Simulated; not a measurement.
Geometry relaxation, with input and output: TiSn$_{6}$S$_{8}$ (part 1 of 3)

- system: TiSn$_{6}$S$_{8}$ (defect cell, 15 atoms in the cell)
- method: DFT PBE, scalar-relativistic, plane waves, PAW, no spin polarisation

The structure derives from a Materials Project entry. It belongs to a series of runs on one base structure; here: Ti after trading places with the vacancy, charge +0, atoms relaxed.

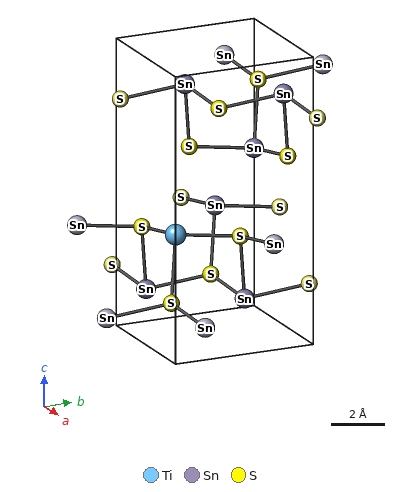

The structure as given in the input (ball-and-stick view of the cell of the calculation, seen slightly off an axis; neighbours outside the cell are drawn fainter). An atom can appear more than once, as a periodic image.

Input file
```yaml
crystal:
  lattice:
    - [0.0, 4.0222570507, -4.4565669463]
    - [0.0, 4.0222570507, 4.4565669463]
    - [11.4474430525, 0.0, 0.0]
  atoms:
    - { symbol: Ti, position: [0.559747579, 0.190252421, 0.3784747646] }
    - { symbol: Sn, position: [0.440252421, 0.809747579, 0.6215252354] }
    - { symbol: Sn, position: [0.059747579, 0.690252421, 0.3784747646] }
    - { symbol: Sn, position: [0.940252421, 0.809747579, 0.8784747646] }
    - { symbol: Sn, position: [0.440252421, 0.309747579, 0.8784747646] }
    - { symbol: Sn, position: [0.059747579, 0.190252421, 0.1215252354] }
    - { symbol: Sn, position: [0.559747579, 0.690252421, 0.1215252354] }
    - { symbol: S, position: [0.1136952592, 0.1363047408, 0.3498526925] }
    - { symbol: S, position: [0.6136952592, 0.6363047408, 0.3498526925] }
    - { symbol: S, position: [0.8863047408, 0.8636952592, 0.6501473075] }
    - { symbol: S, position: [0.3863047408, 0.3636952592, 0.6501473075] }
    - { symbol: S, position: [0.1136952592, 0.6363047408, 0.1501473075] }
    - { symbol: S, position: [0.6136952592, 0.1363047408, 0.1501473075] }
    - { symbol: S, position: [0.8863047408, 0.3636952592, 0.8498526925] }
    - { symbol: S, position: [0.3863047408, 0.8636952592, 0.8498526925] }
basis:
  ecutwfc: 420
  xc_grid: 2
kpoints:
  mp_grid: { grid: [3, 3, 2], shift: [0.0, 0.0, 0.5] }
hamiltonian:
  xc: pbe
scf:
  occupations: { method: gaussian, width: 0.02 }
output:
  forces: true
  stress: false
  eigenvalues: true
  write_density: true
  write_potential: true
  elf: true
  volumetric_format: npy
relax:
  adjacent_minimum: "off"
  f_tol: 0.02
  max_steps: 60
```

Run as:
```bash
dft run input.yaml --threads 4 --pin off --max-ram 10240MiB --backend cpu --events-out ev --progress --plain --runs-dir out
```

Log
```
Engine: dft, aarch64-unknown-linux-gnu
Pseudopotentials: kind: paw
Pseudopotential: Ti, paw, valence charge 12, recommended cutoff 420 eV (normal), Ti.paw
Pseudopotential: Sn, paw, valence charge 14, recommended cutoff 420 eV (normal), Sn.paw
Pseudopotential: S, paw, valence charge 6, recommended cutoff 420 eV (normal), S.paw
Functional definition: PBE
  parameter kappa = 0.804
  parameter beta = 0.06672455060314922
  exchange = pbe_x(kappa = kappa, mu = beta*pi^2/3)
  correlation = pbe_c(beta = beta)
Crystal: 15 atoms, lattice volume = 410.401 Å³
Basis set: ecut = 420 eV, 7997 PW (Γ), exchange–correlation on 90×90×160 points (8 copies of the dense FFT grid, shifted against one another)
Bands: 87, of which v1, the nominal top of the filled ones, is band 72 counted from 1 (71 counted from 0)
Symmetry: 1 space group operations
Space group: P1 (ITA 1), of the structure as read, at distance tolerance 7.4e-5 Å
k-points: 9 of 18 (time reversal used)
Non-local potential: Ti, projectors of the file, l = 0: 3, l = 1: 2, l = 2: 3, l = 3: 1
Non-local potential: Sn, projectors of the file, l = 0: 2, l = 1: 2, l = 2: 2, l = 3: 2
Non-local potential: S, projectors of the file, l = 0: 2, l = 1: 2, l = 2: 2
PAW form: soft (Blöchl's): semilocal exchange-correlation on the pseudo side does not see the compensation charge
PAW one-centre angular grid: Ti, 590 points (default); XC on 64 Gauss nodes
PAW one-centre angular grid: Sn, 590 points (default); XC on 64 Gauss nodes
PAW one-centre angular grid: S, 110 points (default); XC on 64 Gauss nodes
Initial density: superposition of atomic densities (neutral atoms: chi_scale 0, normalization atom), corrected by the library's trained network
Initial wavefunctions: pseudopotential atomic-orbital guess
Functional: x = pbe(κ = 0.804, μ = 0.2195149727645171), c = pbe(β = 0.06672455060314922)
SCF iter   1: F=—  HF=-45865.971049 eV  |F-HF|=—  |Δ(HF+E_count)|=         —  Δρ=2.20e-2  dr2=5.80e0  ethr=1.77e-3  ⟨swp⟩=6.3  Hψ=3400  notcnv=0  defer=9
preconditioner: auto → Resta (q_TF=auto, 2.291 Å⁻¹)  ε∞=3.3  [insulator: Δε(μ)=0.078 eV  Ē_g=14.218 eV  σ=0.020 eV  W_gap=0.99  n_scr=80 (ndim 8)  ℏωp=21.4 eV  f_vac=0.028  D(μ)=0.27/eV (n_scr^D=0)  ε∞_Penn≈3.3]
SCF iter   2: F=—  HF=-45880.820253 eV  |F-HF|=—  |Δ(HF+E_count)|=    1.48e1  Δρ=2.13e-1  dr2=5.49e2  ethr=1.77e-3  ⟨swp⟩=3.0  Hψ=1676  notcnv=0  defer=90  recentre
preconditioner: auto → LDOS  [insulator: Δε(μ)=0.041 eV  Ē_g=13.963 eV  σ=0.020 eV  W_gap=0.54  n_scr=80 (ndim 8)  ℏωp=21.4 eV  f_vac=0.028  D(μ)=16.97/eV (n_scr^D=148)  ε∞_Penn≈3.3  β→1.0]
SCF iter   3: F=—  HF=-45865.874023 eV  |F-HF|=—  |Δ(HF+E_count)|=    1.49e1  Δρ=1.46e-2  dr2=2.44e0  ethr=1.77e-3  ⟨swp⟩=3.1  Hψ=1608  notcnv=0  defer=83
SCF iter   4: F=—  HF=-45865.802310 eV  |F-HF|=—  |Δ(HF+E_count)|=   7.17e-2  Δρ=3.11e-3  dr2=1.05e-1  ethr=1.69e-3  ⟨swp⟩=2.0  Hψ=947  notcnv=0  defer=70
SCF iter   5: F=—  HF=-45865.799790 eV  |F-HF|=—  |Δ(HF+E_count)|=   2.52e-3  Δρ=3.10e-3  dr2=1.01e-1  ethr=7.31e-5  ⟨swp⟩=2.0  Hψ=783  notcnv=0  defer=89
SCF iter   6: F=—  HF=-45865.797498 eV  |F-HF|=—  |Δ(HF+E_count)|=   2.29e-3  Δρ=1.01e-3  dr2=9.93e-3  ethr=6.98e-5  ⟨swp⟩=1.0  Hψ=694  notcnv=0  defer=89
SCF iter   7: F=—  HF=-45865.797500 eV  |F-HF|=—  |Δ(HF+E_count)|=   2.56e-6  Δρ=3.99e-4  dr2=1.02e-3  ethr=6.89e-6  ⟨swp⟩=1.0  Hψ=694  notcnv=0  defer=89
SCF iter   8: F=—  HF=-45865.797429 eV  |F-HF|=—  |Δ(HF+E_count)|=   7.08e-5  Δρ=2.39e-4  dr2=3.33e-4  ethr=7.06e-7  ⟨swp⟩=1.2  Hψ=725  notcnv=0  defer=89
SCF iter   9: F=—  HF=-45865.797402 eV  |F-HF|=—  |Δ(HF+E_count)|=   2.78e-5  Δρ=1.34e-4  dr2=6.40e-5  ethr=2.31e-7  ⟨swp⟩=2.0  Hψ=731  notcnv=0  defer=89
SCF iter  10: F=—  HF=-45865.797400 eV  |F-HF|=—  |Δ(HF+E_count)|=   2.07e-6  Δρ=1.13e-4  dr2=1.67e-4  ethr=4.44e-8  ⟨swp⟩=2.0  Hψ=871  notcnv=0  defer=89  recentre
SCF iter  11: F=—  HF=-45865.797398 eV  |F-HF|=—  |Δ(HF+E_count)|=   1.99e-6  Δρ=4.73e-5  dr2=2.12e-5  ethr=4.44e-8  ⟨swp⟩=1.0  Hψ=694  notcnv=0  defer=89
SCF iter  12: F=-45865.797396 eV  HF=-45865.797397 eV  |F-HF|=1.71e-6  |Δ(HF+E_count)|=   3.55e-7  Δρ=1.31e-5  dr2=1.87e-6  ethr=6.94e-9  ⟨swp⟩=16.2  Hψ=6589  notcnv=0
SCF 1 converged in 12 iterations: F = -45865.797396 eV  dr2 = 1.87e-6
  greatest PAW one-centre occupation: 0.999 electrons in one spin orbital (limit 2), on the Ti atom at site 0 (counted from 0), in its partial waves of l = 0
relax step   1: F+E_penalty+E_count = -45865.79739553 eV  Δ(F+E_penalty+E_count) = +0.000e0 eV  max|allowed force component| = 1.747e0 eV/Å  Δτ_max = 0.0000 Å  (12 SCF iters, dr2 threshold 1.00e-5 eV, accepted)
Initial density: handed on by an earlier stage of this run
Initial wavefunctions: those handed on with the density
iter 1 solved again at ethr=3.41e-4 eV; its pass at ethr=3.10e-3 eV (dr2=4.91e-1 eV) is discarded
SCF iter   1: F=—  HF=-45866.977782 eV  |F-HF|=—  |Δ(HF+E_count)|=         —  Δρ=7.37e-3  dr2=4.68e-1  ethr=3.41e-4  ⟨swp⟩=1.4  Hψ=2558  notcnv=0  defer=84
preconditioner: auto → LDOS  [insulator: Δε(μ)=0.024 eV  Ē_g=14.226 eV  σ=0.020 eV  W_gap=0.61  n_scr=80 (ndim 8)  ℏωp=21.4 eV  f_vac=0.029  D(μ)=8.71/eV (n_scr^D=54)  ε∞_Penn≈3.3  β→1.0]
SCF iter   2: F=—  HF=-45866.948894 eV  |F-HF|=—  |Δ(HF+E_count)|=   2.89e-2  Δρ=5.50e-3  dr2=3.86e-1  ethr=3.25e-4  ⟨swp⟩=3.0  Hψ=1436  notcnv=0  defer=84
SCF iter   3: F=—  HF=-45866.900042 eV  |F-HF|=—  |Δ(HF+E_count)|=   4.89e-2  Δρ=1.35e-3  dr2=1.57e-2  ethr=2.68e-4  ⟨swp⟩=2.9  Hψ=1197  notcnv=0  defer=85
SCF iter   4: F=—  HF=-45866.898450 eV  |F-HF|=—  |Δ(HF+E_count)|=   1.59e-3  Δρ=6.05e-4  dr2=4.46e-3  ethr=1.09e-5  ⟨swp⟩=2.1  Hψ=1362  notcnv=0  defer=85
SCF iter   5: F=—  HF=-45866.897495 eV  |F-HF|=—  |Δ(HF+E_count)|=   9.55e-4  Δρ=1.24e-4  dr2=9.55e-5  ethr=3.10e-6  ⟨swp⟩=2.0  Hψ=1315  notcnv=0  defer=85
SCF iter   6: F=-45866.897502 eV  HF=-45866.897505 eV  |F-HF|=3.01e-6  |Δ(HF+E_count)|=   1.00e-5  Δρ=4.86e-5  dr2=1.41e-5  ethr=6.63e-8  ⟨swp⟩=19.7  Hψ=8563  notcnv=0
SCF 2 converged in 6 iterations: F = -45866.897502 eV  dr2 = 1.41e-5
relax step   2: F+E_penalty+E_count = -45866.89750168 eV  Δ(F+E_penalty+E_count) = -1.100e0 eV  max|allowed force component| = 1.427e0 eV/Å  Δτ_max = 0.1946 Å  (6 SCF iters, dr2 threshold 1.00e-4 eV, accepted)
[... from here on the SCF iterations and repeated set-up lines of each step are left out, up to the last step ...]
SCF 3 converged in 8 iterations: F = -45867.583075 eV  dr2 = 6.57e-5
relax step   3: F+E_penalty+E_count = -45867.58307523 eV  Δ(F+E_penalty+E_count) = -6.856e-1 eV  max|allowed force component| = 6.671e-1 eV/Å  Δτ_max = 0.1970 Å  (8 SCF iters, dr2 threshold 1.00e-4 eV, accepted)
SCF 4 converged in 7 iterations: F = -45868.122410 eV  dr2 = 2.71e-5
relax step   4: F+E_penalty+E_count = -45868.12241021 eV  Δ(F+E_penalty+E_count) = -5.393e-1 eV  max|allowed force component| = 6.362e-1 eV/Å  Δτ_max = 0.1950 Å  (7 SCF iters, dr2 threshold 9.72e-5 eV, accepted)
SCF 5 converged in 7 iterations: F = -45868.429355 eV  dr2 = 1.42e-5
relax step   5: F+E_penalty+E_count = -45868.42935520 eV  Δ(F+E_penalty+E_count) = -3.069e-1 eV  max|allowed force component| = 3.921e-1 eV/Å  Δτ_max = 0.1949 Å  (7 SCF iters, dr2 threshold 8.84e-5 eV, accepted)
SCF 6 converged in 7 iterations: F = -45868.573526 eV  dr2 = 1.46e-5
relax step   6: F+E_penalty+E_count = -45868.57352645 eV  Δ(F+E_penalty+E_count) = -1.442e-1 eV  max|allowed force component| = 3.525e-1 eV/Å  Δτ_max = 0.1990 Å  (7 SCF iters, dr2 threshold 5.84e-5 eV, accepted)
SCF 7 converged in 7 iterations: F = -45868.655057 eV  dr2 = 2.16e-5
relax step   7: F+E_penalty+E_count = -45868.65505727 eV  Δ(F+E_penalty+E_count) = -8.153e-2 eV  max|allowed force component| = 2.044e-1 eV/Å  Δτ_max = 0.1741 Å  (7 SCF iters, dr2 threshold 4.72e-5 eV, accepted)
SCF 8 converged in 7 iterations: F = -45868.719101 eV  dr2 = 4.06e-6
relax step   8: F+E_penalty+E_count = -45868.71910078 eV  Δ(F+E_penalty+E_count) = -6.404e-2 eV  max|allowed force component| = 1.721e-1 eV/Å  Δτ_max = 0.1935 Å  (7 SCF iters, dr2 threshold 1.41e-5 eV, accepted)
SCF 9 converged in 7 iterations: F = -45868.794474 eV  dr2 = 2.44e-6
relax step   9: F+E_penalty+E_count = -45868.79447381 eV  Δ(F+E_penalty+E_count) = -7.537e-2 eV  max|allowed force component| = 1.512e-1 eV/Å  Δτ_max = 0.1948 Å  (7 SCF iters, dr2 threshold 9.96e-6 eV, accepted)
SCF 10 converged in 7 iterations: F = -45868.883334 eV  dr2 = 2.93e-6
relax step  10: F+E_penalty+E_count = -45868.88333394 eV  Δ(F+E_penalty+E_count) = -8.886e-2 eV  max|allowed force component| = 2.033e-1 eV/Å  Δτ_max = 0.1949 Å  (7 SCF iters, dr2 threshold 1.62e-5 eV, accepted)
SCF 11 converged in 6 iterations: F = -45868.966278 eV  dr2 = 1.31e-5
relax step  11: F+E_penalty+E_count = -45868.96627814 eV  Δ(F+E_penalty+E_count) = -8.294e-2 eV  max|allowed force component| = 1.672e-1 eV/Å  Δτ_max = 0.1969 Å  (6 SCF iters, dr2 threshold 3.19e-5 eV, accepted)
SCF 12 converged in 6 iterations: F = -45869.044427 eV  dr2 = 1.65e-5
relax step  12: F+E_penalty+E_count = -45869.04442677 eV  Δ(F+E_penalty+E_count) = -7.815e-2 eV  max|allowed force component| = 1.383e-1 eV/Å  Δτ_max = 0.1902 Å  (6 SCF iters, dr2 threshold 1.89e-5 eV, accepted)
SCF 13 converged in 7 iterations: F = -45869.152940 eV  dr2 = 1.12e-5
relax step  13: F+E_penalty+E_count = -45869.15293983 eV  Δ(F+E_penalty+E_count) = -1.085e-1 eV  max|allowed force component| = 1.062e-1 eV/Å  Δτ_max = 0.2000 Å  (7 SCF iters, dr2 threshold 1.29e-5 eV, accepted)
SCF 14 converged in 7 iterations: F = -45869.179815 eV  dr2 = 5.08e-6
relax step  14: F+E_penalty+E_count = -45869.17981458 eV  Δ(F+E_penalty+E_count) = -2.687e-2 eV  max|allowed force component| = 2.483e-1 eV/Å  Δτ_max = 0.1932 Å  (7 SCF iters, dr2 threshold 6.66e-6 eV, accepted)
SCF 15 converged in 6 iterations: F = -45869.200138 eV  dr2 = 3.96e-6
relax step  15: F+E_penalty+E_count = -45869.20013832 eV  Δ(F+E_penalty+E_count) = -2.032e-2 eV  max|allowed force component| = 9.761e-2 eV/Å  Δτ_max = 0.0950 Å  (6 SCF iters, dr2 threshold 3.64e-5 eV, accepted)
SCF 16 converged in 6 iterations: F = -45869.205155 eV  dr2 = 1.40e-6
relax step  16: F+E_penalty+E_count = -45869.20515477 eV  Δ(F+E_penalty+E_count) = -5.016e-3 eV  max|allowed force component| = 8.210e-2 eV/Å  Δτ_max = 0.0404 Å  (6 SCF iters, dr2 threshold 1.47e-6 eV, accepted)
SCF 17 converged in 7 iterations: F = -45869.188364 eV  dr2 = 9.24e-7
relax step  17: F+E_penalty+E_count = -45869.18836407 eV  Δ(F+E_penalty+E_count) = +1.679e-2 eV  max|allowed force component| = 3.155e-1 eV/Å  Δτ_max = 0.1017 Å  (7 SCF iters, dr2 threshold 1.04e-6 eV, rejected (line search))
SCF 18 converged in 9 iterations: F = -45869.209473 eV  dr2 = 1.88e-8
relax step  18: F+E_penalty+E_count = -45869.20947269 eV  Δ(F+E_penalty+E_count) = -4.318e-3 eV  max|allowed force component| = 4.899e-2 eV/Å  Δτ_max = 0.0384 Å  (9 SCF iters, accepted)
SCF 19 converged in 7 iterations: F = -45869.210417 eV  dr2 = 7.03e-7
relax step  19: F+E_penalty+E_count = -45869.21041683 eV  Δ(F+E_penalty+E_count) = -9.441e-4 eV  max|allowed force component| = 5.151e-2 eV/Å  Δτ_max = 0.0598 Å  (7 SCF iters, dr2 threshold 8.55e-7 eV, accepted)
SCF 20 converged in 6 iterations: F = -45869.213107 eV  dr2 = 4.68e-7
relax step  20: F+E_penalty+E_count = -45869.21310750 eV  Δ(F+E_penalty+E_count) = -2.691e-3 eV  max|allowed force component| = 2.063e-2 eV/Å  Δτ_max = 0.0220 Å  (6 SCF iters, dr2 threshold 9.45e-7 eV, accepted)
SCF iter   1: F=—  HF=-45869.214281 eV  |F-HF|=—  |Δ(HF+E_count)|=         —  Δρ=9.28e-4  dr2=3.00e-3  ethr=3.26e-5  ⟨swp⟩=4.1  Hψ=1517  notcnv=0  defer=92
preconditioner: auto → Resta (q_TF=auto, 2.291 Å⁻¹)  ε∞=3.1  [insulator: Δε(μ)=0.789 eV  Ē_g=14.584 eV  σ=0.020 eV  W_gap=1.00  n_scr=80 (ndim 8)  ℏωp=21.4 eV  f_vac=0.040  D(μ)=0.00/eV (n_scr^D=0)  ε∞_Penn≈3.1]
SCF iter   2: F=—  HF=-45869.214119 eV  |F-HF|=—  |Δ(HF+E_count)|=   1.63e-4  Δρ=5.86e-4  dr2=1.56e-3  ethr=2.08e-6  ⟨swp⟩=2.4  Hψ=1261  notcnv=0  defer=92
SCF iter   3: F=—  HF=-45869.214487 eV  |F-HF|=—  |Δ(HF+E_count)|=   3.68e-4  Δρ=7.58e-4  dr2=5.09e-3  ethr=1.08e-6  ⟨swp⟩=2.0  Hψ=1382  notcnv=0  defer=92  recentre
SCF iter   4: F=—  HF=-45869.214044 eV  |F-HF|=—  |Δ(HF+E_count)|=   4.43e-4  Δρ=2.06e-4  dr2=1.32e-4  ethr=1.08e-6  ⟨swp⟩=2.0  Hψ=1373  notcnv=0  defer=92
SCF iter   5: F=—  HF=-45869.214057 eV  |F-HF|=—  |Δ(HF+E_count)|=   1.32e-5  Δρ=2.77e-5  dr2=2.93e-6  ethr=9.17e-8  ⟨swp⟩=2.0  Hψ=969  notcnv=0  defer=92
SCF iter   6: F=—  HF=-45869.214002 eV  |F-HF|=—  |Δ(HF+E_count)|=   5.58e-5  Δρ=1.13e-5  dr2=4.61e-7  ethr=2.03e-9  ⟨swp⟩=2.0  Hψ=1034  notcnv=0  defer=92
SCF iter   7: F=-45869.214002 eV  HF=-45869.214002 eV  |F-HF|=1.37e-8  |Δ(HF+E_count)|=   4.11e-7  Δρ=3.50e-6  dr2=8.92e-8  ethr=6.94e-11  ⟨swp⟩=17.2  Hψ=6226  notcnv=0
SCF 21 converged in 7 iterations: F = -45869.214002 eV  dr2 = 8.92e-8
relax step  21: F+E_penalty+E_count = -45869.21400207 eV  Δ(F+E_penalty+E_count) = -8.946e-4 eV  max|allowed force component| = 1.477e-2 eV/Å  Δτ_max = 0.0375 Å  (7 SCF iters, accepted)
```

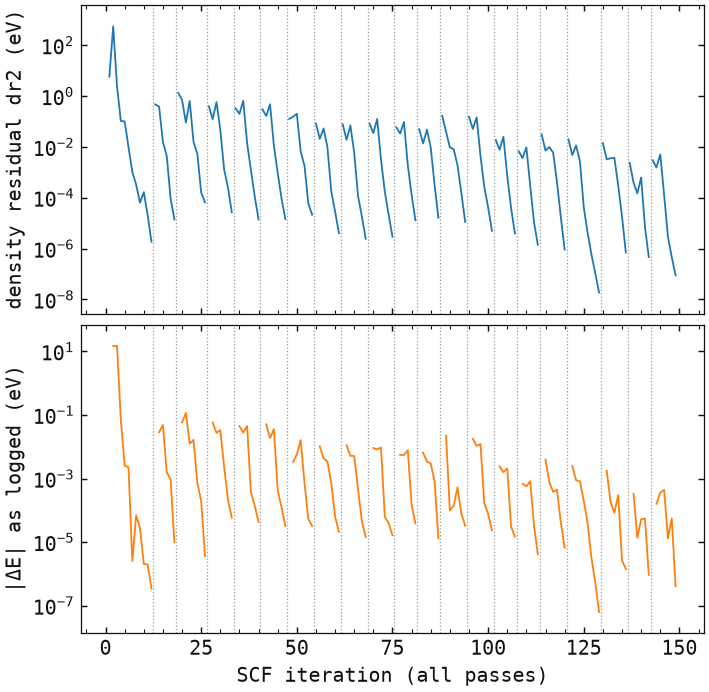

Convergence of the self-consistent field: density residual dr2 and size of the energy change against the SCF iteration. The dotted lines part the SCF passes of the relaxation: geometry steps, rejected trials and re-solves on a re-selected basis. The 21 passes take 6 to 12 iterations each, 149 in all.

The PBE relaxation behind this (15 atoms in its input) took 5.4 min of wall time on 4 threads of Arm Neoverse V1, with a peak memory of 1.1 GiB. The host was shared, and the program was a development build.
